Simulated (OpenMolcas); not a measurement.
# Multiconfigurational calculation for Cu³⁺

- system: Cu³⁺, among 6 point charges of −1.1 e at 2.07 Å, tetragonal octahedron (D4h), axial distortion 1.17, whose field is part of the energies.
- method: state-averaged SS-CASPT2, IPEA shift 0.25, imaginary shift 0.1 hartree, closed shells 3s 3p correlated, active space 8 electrons in the shell 3d, basis ANO-RCC-VDZP, DKH2 scalar Hamiltonian, spin-orbit coupling by RASSI with atomic mean-field integrals (OpenMolcas)

### Input
```
&GATEWAY
Coord
1

Cu 0.0 0.0 0.0
Basis=ANO-RCC-VDZP
Group=XYZ
NoMove
AngMom=0.0 0.0 0.0
AMFI
XField
3 Angstrom 0
2.070000 0.000000 0.000000 -1.100000
0.000000 2.070000 0.000000 -1.100000
0.000000 0.000000 2.421900 -1.100000
&SEWARD
&RASSCF
FileOrb=start.orb
Symmetry=1
Spin=3
nActEl=8 0 0
Inactive=3 6
Ras2=5 0
CIRoot=10 10 1
SDav=10
CIMx=300
Iter=120 100
PrWF=0.3
OrbListing=Nothing
MaxOrb=0
>>> COPY $Project.JobIph JOB001
&RASSCF
FileOrb=start.orb
Symmetry=1
Spin=1
nActEl=8 0 0
Inactive=3 6
Ras2=5 0
CIRoot=15 15 1
SDav=15
CIMx=300
Iter=120 100
PrWF=0.3
OrbListing=Nothing
MaxOrb=0
>>> COPY $Project.JobIph JOB002
&RASSI
NrOfJobIphs=2 10 15
1 2 3 4 5 6 7 8 9 10
1 2 3 4 5 6 7 8 9 10 11 12 13 14 15
IphNames
JOB001
JOB002
EJob
SpinOrbit
DIPRint=1.0
SOCoupling=1000.0
Subsets=2
Property=9
'ANGMOM' 1 'ANGMOM' 2 'ANGMOM' 3 'MLTPL  1' 1 'MLTPL  1' 2 'MLTPL  1' 3
'AMFI' 1 'AMFI' 2 'AMFI' 3
SOProperty=3
'ANGMOM' 1 'ANGMOM' 2 'ANGMOM' 3
>>> COPY JOB001 $Project.JobIph
&CASPT2
Multistate=10 1 2 3 4 5 6 7 8 9 10
NoMult
Frozen=2 3
IPEA=0.25
Imaginary=0.1
MaxIter=60
WThr=0.0 0.3 0.05
PrWF=0.5
NoMix
>>> COPY JOB002 $Project.JobIph
&CASPT2
Multistate=15 1 2 3 4 5 6 7 8 9 10 11 12 13 14 15
NoMult
Frozen=2 3
IPEA=0.25
Imaginary=0.1
MaxIter=60
WThr=0.0 0.3 0.05
PrWF=0.5
NoMix
```

The file start.orb holds starting orbitals from an earlier step. A driver script formed the levels outside the program, from RASSI's spin-orbit matrix and the CASPT2 energies (for multi-state variants, the effective Hamiltonian), averaged over the components of each term or state. The log and the time are those of the CASPT2 step.

Run as:
```bash
OMP_NUM_THREADS=1 MOLCAS_MEM=1689 MOLCAS_PROJECT=a pymolcas a.inp > a.log  # once for each step of the input, in one work folder
```

### Output (extracts)
```
--- CASPT2 ---
Orbital specifications:
      -----------------------

      Symmetry species                           1   2
                                                ag  au
      Frozen orbitals                            2   3
      Inactive orbitals                          1   3
      Active orbitals                            5   0
      Secondary orbitals                         7  13
      Deleted orbitals                           0   0
      Number of basis functions                 15  19
Type of calculation                        SS-CASPT2
      Fock operator                              state-specific
      IPEA shift                                 0.25
      Real shift                                 0.00
      Imaginary shift                            0.10
      The input orbitals will be transformed to quasi-canonical
Reference energy:       -1655.7342309100
      E2 (Non-variational):      -0.4145671989
      Shift correction:          -0.0000760786
      E2 (Variational):          -0.4146432774
      Total energy:           -1656.1488741875
      Residual norm:              0.0000000351
      Reference weight:           0.95077
      Contributions to the CASPT2 correlation energy
      Active & Virtual Only:         -0.2006336547
      One Inactive Excited:          -0.1649122339
      Two Inactive Excited:          -0.0490213103
Reference energy:       -1655.7306837818
      E2 (Non-variational):      -0.4162251080
      Shift correction:          -0.0000776438
      E2 (Variational):          -0.4163027518
      Total energy:           -1656.1469865336
      Residual norm:              0.0000000716
      Reference weight:           0.95024
      Contributions to the CASPT2 correlation energy
      Active & Virtual Only:         -0.2016477667
      One Inactive Excited:          -0.1654620346
      Two Inactive Excited:          -0.0491153068
::    CASPT2 Root  1     Total energy:  -1656.14887419
::    CASPT2 Root  2     Total energy:  -1656.14698653
::    CASPT2 Root  3     Total energy:  -1656.14698653
::    CASPT2 Root  4     Total energy:  -1656.14191013
::    CASPT2 Root  5     Total energy:  -1656.13944664
::    CASPT2 Root  6     Total energy:  -1656.13944665
::    CASPT2 Root  7     Total energy:  -1656.14104339
::    CASPT2 Root  8     Total energy:  -1656.06208833
::    CASPT2 Root  9     Total energy:  -1656.05314794
::    CASPT2 Root 10     Total energy:  -1656.05314822
--- CASPT2 ---
Orbital specifications:
      -----------------------

      Symmetry species                           1   2
                                                ag  au
      Frozen orbitals                            2   3
      Inactive orbitals                          1   3
      Active orbitals                            5   0
      Secondary orbitals                         7  13
      Deleted orbitals                           0   0
      Number of basis functions                 15  19
Type of calculation                        SS-CASPT2
      Fock operator                              state-specific
      IPEA shift                                 0.25
      Real shift                                 0.00
      Imaginary shift                            0.10
      The input orbitals will be transformed to quasi-canonical
Reference energy:       -1655.6493628435
      E2 (Non-variational):      -0.4317352077
      Shift correction:          -0.0000826685
      E2 (Variational):          -0.4318178763
      Total energy:           -1656.0811807197
      Residual norm:              0.0000000276
      Reference weight:           0.94762
      Contributions to the CASPT2 correlation energy
      Active & Virtual Only:         -0.2073155046
      One Inactive Excited:          -0.1672490935
      Two Inactive Excited:          -0.0571706096
Reference energy:       -1655.6458927645
      E2 (Non-variational):      -0.4310032282
      Shift correction:          -0.0000822005
      E2 (Variational):          -0.4310854286
      Total energy:           -1656.0769781932
      Residual norm:              0.0000000341
      Reference weight:           0.94779
      Contributions to the CASPT2 correlation energy
      Active & Virtual Only:         -0.2069463361
      One Inactive Excited:          -0.1669595733
      Two Inactive Excited:          -0.0570973187
::    CASPT2 Root  1     Total energy:  -1656.08118072
::    CASPT2 Root  2     Total energy:  -1656.07697819
::    CASPT2 Root  3     Total energy:  -1656.07739291
::    CASPT2 Root  4     Total energy:  -1656.07739291
::    CASPT2 Root  5     Total energy:  -1656.07303913
::    CASPT2 Root  6     Total energy:  -1656.03059277
::    CASPT2 Root  7     Total energy:  -1656.03036165
::    CASPT2 Root  8     Total energy:  -1656.02640423
::    CASPT2 Root  9     Total energy:  -1656.02640423
::    CASPT2 Root 10     Total energy:  -1656.02170225
::    CASPT2 Root 11     Total energy:  -1656.02005934
::    CASPT2 Root 12     Total energy:  -1656.01688633
::    CASPT2 Root 13     Total energy:  -1656.01688633
::    CASPT2 Root 14     Total energy:  -1656.01802715
::    CASPT2 Root 15     Total energy:  -1655.86777523
```

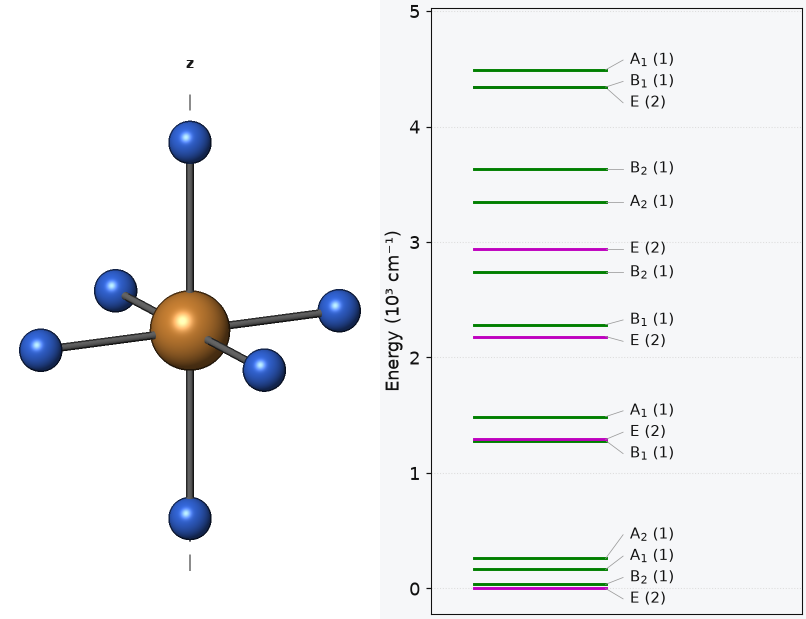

**Figure 1.** Cu³⁺ (3d⁸) among 6 point charges of −1.1 e at 2.07 Å, arranged as: tetragonal octahedron (D4h), axial distortion 1.17, with its levels. Labels give the representation in O, Td, D4 or D3 as the site allows (double group for half-integer spin) where it could be assigned and, in brackets, the degeneracy; spin-free states, where drawn, share the zero of the spin-orbit levels. The ground level is E, doubly degenerate, 100 % from states of spin multiplicity 3. Its principal g values are 0.00, 0.00 and 5.51, easy-axis. The next level lies at 36 cm⁻¹ (B₂).

### Summary

```tsv
quantity	value
outcome	converged
energy of the lowest spin-free term	−1656.14887 hartree
energy of the lowest spin-orbit level	−1656.15366 hartree
CASPT2 correlation energy	−0.4146 hartree
largest spread among components of a term	0.1 cm⁻¹
lowest reference weight	0.943
hardware	1 CPU thread, shared host
wall time	1.9 s
```

### Remarks

To bear in mind: point charges lack covalency, field too small at true ligand charges.
